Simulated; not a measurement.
Geometry relaxation, with input and output: W4S8O (part 1 of 3)

- system: W4S8O (slab, 13 atoms in the cell)
- method: DFT PBE+D3(BJ), scalar-relativistic, plane waves, PAW, PAW set soft_1, spin-polarised

The structure derives from an entry of the Crystallography Open Database. The input holds or restrains some coordinates. Forces given for the steps count only the free coordinates. Figures and captions count atoms from 1; the log counts them from 0 in places.

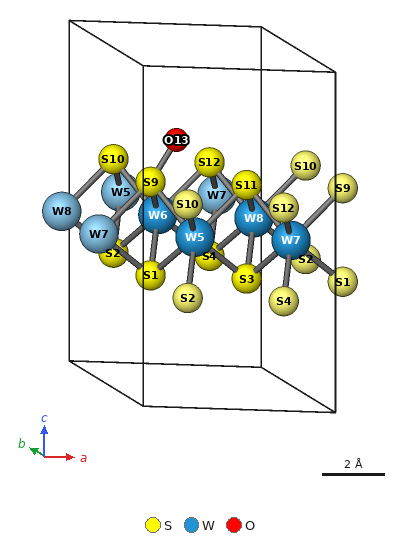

Figure 1. The structure as given in the input (ball-and-stick view of the cell of the calculation, with the vacuum cut short, seen slightly off an axis; neighbours outside the cell are drawn fainter; atoms are numbered from 1 in the order of the input). An atom can appear more than once, as a periodic image. Near neighbours in the periodic cell (some may lie outside the picture): S has 3 W at 2.41 Å; W has 6 S at 2.41 Å; S has 1 O at 1.60 Å and 3 W at 2.41 Å; O has 1 S at 1.60 Å.

The input:
```yaml
crystal:
  lattice:
    - [6.319091712, 0.0, 0.0]
    - [-3.159545856, 5.4724939514, 0.0]
    - [0.0, 0.0, 18.6521283951]
  atoms:
    - { symbol: S, position: [0.1666666667, 0.3333333333, 0.2144527378] }
    - { symbol: S, position: [0.1666666667, 0.8333333333, 0.2144527378] }
    - { symbol: S, position: [0.6666666667, 0.3333333333, 0.2144527378] }
    - { symbol: S, position: [0.6666666667, 0.8333333333, 0.2144527378] }
    - { symbol: W, position: [0.3333333333, 0.1666666667, 0.2989505435] }
    - { symbol: W, position: [0.3333333333, 0.6666666667, 0.2989505435] }
    - { symbol: W, position: [0.8333333333, 0.1666666667, 0.2989505435] }
    - { symbol: W, position: [0.8333333333, 0.6666666667, 0.2989505435] }
    - { symbol: S, position: [0.1666666667, 0.3333333333, 0.3834483788] }
    - { symbol: S, position: [0.1666666667, 0.8333333333, 0.3834483788] }
    - { symbol: S, position: [0.6666666667, 0.3333333333, 0.3834483788] }
    - { symbol: S, position: [0.6666666667, 0.8333333333, 0.3834483788] }
    - { symbol: O, position: [0.3333333333, 0.4166666667, 0.4541417872], spin: 2.0 }
basis:
  ecutwfc: 420
kpoints:
  mp_grid: { grid: [6, 6, 1] }
hamiltonian:
  xc: pbe
  pseudopotentials: { kind: paw, paw: { folder: soft_1 } }
  dispersion: d3bj
scf:
  occupations: { method: gaussian, width: 0.05 }
output:
  forces: true
  eigenvalues: true
  populations: true
magnetization:
  spin_polarized: true
relax:
  adjacent_minimum: "off"
  f_tol: 0.025
  max_steps: 16
  constraints:
    - { sites: [0, 1, 2, 3, 4, 5, 6, 7, 8, 9, 10, 11] }
    - { sites: [12], fix: xy }
efield:
  axis: 3
  dipole_correction: true
  ramp_width: 0.04
```

Machine: 4 threads of Intel Xeon (Granite Rapids), 32 GiB of memory available, shared host.

Launched with:
```bash
dft run input.yaml --threads 4 --pin off --max-ram 12288MiB --backend cpu --events-out ev --progress --plain --runs-dir out
```

Output:
```
Engine: dft, x86_64-unknown-linux-gnu
Pseudopotentials: kind: paw
Pseudopotential: S, paw, valence charge 6, recommended cutoff 420 eV (normal), [file]
Pseudopotential: W, paw, valence charge 14, recommended cutoff 420 eV (normal), [file]
Pseudopotential: O, paw, valence charge 6, recommended cutoff 420 eV (normal), [file]
Functional definition: PBE
  parameter kappa = 0.804
  parameter beta = 0.06672455060314922
  exchange = pbe_x(kappa = kappa, mu = beta*pi^2/3)
  correlation = pbe_c(beta = beta)
Crystal: 13 atoms, lattice volume = 645.013 Å³
Basis set: ecut = 420 eV, 12639 PW (Γ), exchange–correlation on 90×90×250 points (8 copies of the dense FFT grid, shifted against one another)
Bands: 69, of which v1, the nominal top of the filled ones, is band 55 counted from 1 (54 counted from 0)
Symmetry: 2 space group operations
k-points: 13 of 36 (time reversal used)
Non-local potential: S, projectors of the file, l = 0: 2, l = 1: 2, l = 2: 1
Non-local potential: W, projectors of the file, l = 0: 3, l = 1: 2, l = 2: 2, l = 3: 1
Non-local potential: O, projectors of the file, l = 0: 2, l = 1: 2, l = 2: 1
PAW form: soft (Blöchl's): semilocal exchange-correlation on the pseudo side does not see the compensation charge
PAW one-centre angular grid: S, 110 points (default); XC on 64 Gauss nodes
PAW one-centre angular grid: W, 590 points (default); XC on 64 Gauss nodes
PAW one-centre angular grid: O, 110 points (default); XC on 64 Gauss nodes
Initial density: superposition of atomic densities (neutral atoms: chi_scale 0, normalization atom)
Starting moments: Σ|m| = 2 μB on 1 of 13 sites
Initial wavefunctions: pseudopotential atomic-orbital guess
Functional: x = pbe(κ = 0.804, μ = 0.2195149727645171), c = pbe(β = 0.06672455060314922)
SCF iter   1: F=—  HF=-49336.475796 eV  |F-HF|=—  |Δ(HF+E_count)|=         —  Δρ=2.78e-2 (↑1.96e-2 ↓2.78e-2)  dr2=6.74e0  dr2_m=1.90e0  M=0.000 μB ∫|m|=0.867 μB  β_m=0.30  ethr=3.10e-3  p=-0.000 e·Å  D=-7.42e-7 V/Å  ΔV_dip=0.00 eV  dr2_dipole=3.88e-3  V_vac-E_F(+/−)=5.77/5.77 eV  ⟨swp⟩=11.4  Hψ=9958  notcnv=0
Mixer restart at iter 1: flushing history
efield: sawtooth ramp at fractional position 0.8143 (placed from the atoms, in the widest stretch of the axis that holds none; the zero of the levels goes with the place), width 0.0400; the density the first Hamiltonian is built on has a dipole p = -0.000 e·Å; the dipole correction subtracts the counter field D = -7.42e-7 V/Å, which shifts the + side's vacuum level by +0.00 eV against the − side's; the planar-averaged density in the ramp window peaks in size at 5.4e-7 e/Å³
preconditioner: auto → Resta (q_TF=auto, 2.032 Å⁻¹)  ε∞=3.1  [insulator: Δε(μ)=0.197 eV  Ē_g=8.803 eV  σ=0.050 eV  W_gap=0.99  n_scr=84 (ndim 8)  ℏωp=12.8 eV  f_vac=0.622  D(μ)=0.03/eV (n_scr^D=0)  ε∞_Penn≈3.1  vacuum switching on, ρ_ref=5.6e-3 e/Å³]
spin=Collinear: Resta preconditioning applied to the charge; magnetization (m = ρ↑ − ρ↓) channel mixes plain (no charge-response kernel on spin).
SCF iter   2: F=—  HF=-49337.069019 eV  |F-HF|=—  |Δ(HF+E_count)|=   5.93e-1  Δρ=1.92e-2 (↑1.48e-2 ↓1.92e-2)  dr2=2.41e0  dr2_m=1.17e0  M=0.000 μB ∫|m|=0.691 μB  β_m=0.30  ethr=3.10e-3  p=-0.028 e·Å  D=-7.75e-3 V/Å  ΔV_dip=0.14 eV  dr2_dipole=2.50e-2  V_vac-E_F(+/−)=5.96/5.81 eV  ⟨swp⟩=2.9  Hψ=3172  notcnv=0  defer=181  κ⁻¹=1.0e0(r=1)
density mixer auto → broyden: gapped, with many states about μ (density of states about μ 0.28 of a free-electron gas's, 84 screened modes)
SCF iter   3: F=—  HF=-49337.854525 eV  |F-HF|=—  |Δ(HF+E_count)|=   7.86e-1  Δρ=9.45e-3 (↑9.43e-3 ↓9.45e-3)  dr2=3.72e-1  dr2_m=4.10e-1  M=0.000 μB ∫|m|=0.439 μB  β_m=0.30  ethr=2.19e-3  p=-0.123 e·Å  D=-3.45e-2 V/Å  ΔV_dip=0.64 eV  dr2_dipole=1.23e-3  V_vac-E_F(+/−)=6.07/5.43 eV  ⟨swp⟩=2.5  Hψ=2953  notcnv=0  defer=181  κ⁻¹=1.7e-1(r=2)
SCF iter   4: F=—  HF=-49338.074801 eV  |F-HF|=—  |Δ(HF+E_count)|=   2.20e-1  Δρ=5.39e-3 (↑5.39e-3 ↓4.25e-3)  dr2=8.20e-2  dr2_m=1.12e-1  M=0.000 μB ∫|m|=0.265 μB  β_m=0.30  ethr=3.38e-4  p=-0.167 e·Å  D=-4.68e-2 V/Å  ΔV_dip=0.87 eV  dr2_dipole=2.33e-3  V_vac-E_F(+/−)=6.08/5.21 eV  ⟨swp⟩=2.9  Hψ=3273  notcnv=0  defer=182  κ⁻¹=2.7e-2(r=3)
SCF iter   5: F=—  HF=-49338.117575 eV  |F-HF|=—  |Δ(HF+E_count)|=         —  Δρ=2.55e-3 (↑2.55e-3 ↓1.94e-3)  dr2=1.74e-2  dr2_m=2.60e-2  M=0.000 μB ∫|m|=0.123 μB  β_m=0.30  ethr=7.45e-5  p=-0.206 e·Å  D=-5.78e-2 V/Å  ΔV_dip=1.08 eV  dr2_dipole=1.15e-4  V_vac-E_F(+/−)=6.14/5.06 eV  ⟨swp⟩=2.5  Hψ=2987  notcnv=0  defer=182  κ⁻¹=2.7e-2(r=3)
SCF iter   6: F=—  HF=-49338.115132 eV  |F-HF|=—  |Δ(HF+E_count)|=   2.44e-3  Δρ=1.31e-3 (↑1.31e-3 ↓1.07e-3)  dr2=4.43e-3  dr2_m=7.15e-3  M=0.000 μB ∫|m|=0.084 μB  β_m=0.30  ethr=1.58e-5  p=-0.213 e·Å  D=-5.97e-2 V/Å  ΔV_dip=1.11 eV  dr2_dipole=1.66e-5  V_vac-E_F(+/−)=6.15/5.04 eV  ⟨swp⟩=2.1  Hψ=2935  notcnv=0  defer=182  κ⁻¹=1.5e-3(r=4)
SCF iter   7: F=—  HF=-49338.119726 eV  |F-HF|=—  |Δ(HF+E_count)|=   4.59e-3  Δρ=4.82e-4 (↑4.56e-4 ↓4.82e-4)  dr2=9.98e-4  dr2_m=9.02e-4  M=0.000 μB ∫|m|=0.043 μB  β_m=0.30  ethr=4.03e-6  p=-0.216 e·Å  D=-6.05e-2 V/Å  ΔV_dip=1.13 eV  dr2_dipole=2.31e-6  V_vac-E_F(+/−)=6.15/5.02 eV  ⟨swp⟩=2.6  Hψ=3372  notcnv=0  defer=182  κ⁻¹=1.1e-4(r=5)
SCF iter   8: F=—  HF=-49338.121116 eV  |F-HF|=—  |Δ(HF+E_count)|=   1.39e-3  Δρ=2.24e-4 (↑2.24e-4 ↓2.08e-4)  dr2=2.79e-4  dr2_m=1.95e-4  M=0.000 μB ∫|m|=0.023 μB  β_m=0.30  ethr=9.08e-7  p=-0.214 e·Å  D=-6.01e-2 V/Å  ΔV_dip=1.12 eV  dr2_dipole=5.13e-6  V_vac-E_F(+/−)=6.13/5.01 eV  ⟨swp⟩=2.3  Hψ=2868  notcnv=0  defer=182  κ⁻¹=2.5e-5(r=6)
SCF iter   9: F=—  HF=-49338.121317 eV  |F-HF|=—  |Δ(HF+E_count)|=   2.01e-4  Δρ=9.63e-5 (↑7.29e-5 ↓9.63e-5)  dr2=4.50e-5  dr2_m=2.53e-5  M=0.000 μB ∫|m|=0.008 μB  β_m=0.30  ethr=2.54e-7  p=-0.212 e·Å  D=-5.95e-2 V/Å  ΔV_dip=1.11 eV  dr2_dipole=2.67e-7  V_vac-E_F(+/−)=6.11/5.00 eV  ⟨swp⟩=3.1  Hψ=3791  notcnv=0  defer=181  κ⁻¹=3.4e-6(r=7)
SCF iter  10: F=—  HF=-49338.121362 eV  |F-HF|=—  |Δ(HF+E_count)|=   4.55e-5  Δρ=4.65e-5 (↑4.65e-5 ↓4.07e-5)  dr2=1.44e-5  dr2_m=6.39e-6  M=0.000 μB ∫|m|=0.006 μB  β_m=0.30  ethr=4.09e-8  p=-0.212 e·Å  D=-5.96e-2 V/Å  ΔV_dip=1.11 eV  dr2_dipole=1.17e-7  V_vac-E_F(+/−)=6.11/5.00 eV  ⟨swp⟩=2.3  Hψ=3112  notcnv=0  defer=181  κ⁻¹=3.3e-6(r=8)
SCF iter  11: F=—  HF=-49338.121379 eV  |F-HF|=—  |Δ(HF+E_count)|=   1.69e-5  Δρ=1.58e-5 (↑1.53e-5 ↓1.58e-5)  dr2=1.60e-6  dr2_m=9.55e-7  M=0.000 μB ∫|m|=0.003 μB  β_m=0.30  ethr=1.31e-8  p=-0.212 e·Å  D=-5.95e-2 V/Å  ΔV_dip=1.11 eV  dr2_dipole=6.62e-8  V_vac-E_F(+/−)=6.11/5.00 eV  ⟨swp⟩=2.6  Hψ=2937  notcnv=0  defer=181  κ⁻¹=1.6e-6(r=8)
SCF iter  12: F=—  HF=-49338.121382 eV  |F-HF|=—  |Δ(HF+E_count)|=   2.84e-6  Δρ=1.24e-5 (↑9.86e-6 ↓1.24e-5)  dr2=6.32e-7  dr2_m=5.12e-7  M=0.000 μB ∫|m|=0.002 μB  β_m=0.30  ethr=1.46e-9  p=-0.212 e·Å  D=-5.95e-2 V/Å  ΔV_dip=1.11 eV  dr2_dipole=1.88e-8  V_vac-E_F(+/−)=6.11/5.00 eV  ⟨swp⟩=2.4  Hψ=2856  notcnv=0  defer=181  κ⁻¹=5.5e-7(r=8)
SCF iter  13: F=—  HF=-49338.121383 eV  |F-HF|=—  |Δ(HF+E_count)|=   1.56e-6  Δρ=5.14e-6 (↑3.79e-6 ↓5.14e-6)  dr2=9.61e-8  dr2_m=9.66e-8  M=0.000 μB ∫|m|=0.001 μB  β_m=0.30  ethr=5.75e-10  p=-0.212 e·Å  D=-5.96e-2 V/Å  ΔV_dip=1.11 eV  dr2_dipole=6.73e-13  V_vac-E_F(+/−)=6.11/5.00 eV  ⟨swp⟩=3.1  Hψ=3652  notcnv=0  defer=181  κ⁻¹=2.2e-6(r=8)
SCF iter  14: F=—  HF=-49338.121383 eV  |F-HF|=—  |Δ(HF+E_count)|=   9.30e-8  Δρ=2.34e-6 (↑2.17e-6 ↓2.34e-6)  dr2=3.24e-8  dr2_m=2.36e-8  M=0.000 μB ∫|m|=0.000 μB  β_m=0.30  ethr=8.74e-11  p=-0.212 e·Å  D=-5.96e-2 V/Å  ΔV_dip=1.11 eV  dr2_dipole=1.50e-9  V_vac-E_F(+/−)=6.11/5.00 eV  ⟨swp⟩=12.6  Hψ=8240  notcnv=0  κ⁻¹=3.8e-6(r=8)
SCF iter  15: F=-49338.121383 eV  HF=-49338.121384 eV  |F-HF|=1.98e-8  |Δ(HF+E_count)|=   3.06e-8  Δρ=1.43e-6 (↑1.43e-6 ↓1.37e-6)  dr2=3.11e-8  dr2_m=5.56e-9  M=0.000 μB ∫|m|=0.000 μB  ethr=2.95e-11  p=-0.212 e·Å  D=-5.96e-2 V/Å  ΔV_dip=1.11 eV  dr2_dipole=2.81e-9  V_vac-E_F(+/−)=6.11/5.00 eV  ⟨swp⟩=2.0  Hψ=2580  notcnv=0
WARN: the starting moments were not kept: the SCF closed with an absolute magnetisation of 3.2e-4 μB, where they sum to 2 μB in size (1 site). That is at most 0.1 of that sum. Measured as dr2_m measures the in/out step, that magnetisation stands 5.1e-9 eV from none, at or under the dr2_threshold of 1.6e-5 eV: it is no larger than a step whose dr2_m would equal this threshold. The system may hold no moment; this SCF shows only that its start led to no more than that. To try another start: raise the starting moments (crystal.atoms[].spin, magnetization.per_species, magnetization.initial_magnetization, or on a non-collinear deck that types none of these the spinor_matrix: blocks that start its atoms; where the total moment is fixed, keep their sum and leave initial_magnetization as it is; typed ones take the place of any that the run laid by itself, positive ones on a crystal's lanthanoids without a Hubbard term where scf.initial_density.shell_occupations: [] is typed) or, if the notice of its spin-set hold's release reads "site moments contracting" or "site moments show no strong build", lengthen the hold (scf.mixing.spin_hold: { on: { confirm: 4 } }). Each may lead to a state that holds a moment. A second SCF, from the converged charge density, with the starting moments and any scf.initial_density.shell_occupations laid on it anew, would have followed, and was not run: the deck does not ask for one (magnetization.retry_lost_moments is false, the default). To let it run, set magnetization.retry_lost_moments: true and run the deck again, where that key's refused combinations let it; where memory then withholds it, that run's warning says so.
SCF 1 converged in 15 iterations: F = -49338.121383 eV  dr2 = 3.11e-8
  greatest PAW one-centre occupation: 0.999 electrons in one spin orbital (limit 2), on the W atom at site 7 (counted from 0), in its partial waves of l = 0
relax step   1: F+E_penalty+E_count = -49338.12138349 eV  Δ(F+E_penalty+E_count) = +0.000e0 eV  max|allowed force component| = 1.068e0 eV/Å  Δτ_max = 0.0000 Å  (15 SCF iters, dr2 threshold 1.56e-5 eV, accepted)
Initial density: handed on by an earlier stage of this run
Starting moments: Σ|m| = 2 μB on 1 of 13 sites; this step starts from the density that it was given
Initial wavefunctions: those handed on with the density
iter 1 solved again at ethr=2.79e-6 eV; its pass at ethr=3.10e-3 eV (dr2=3.06e-3 eV) is discarded
```

Timing: the PBE+D3(BJ) relaxation behind this (13 atoms in its input) needed 66 s on 4 threads of Intel Xeon 6975P-C (Granite Rapids). The machine was shared, so the time is rough. The program was a development build.
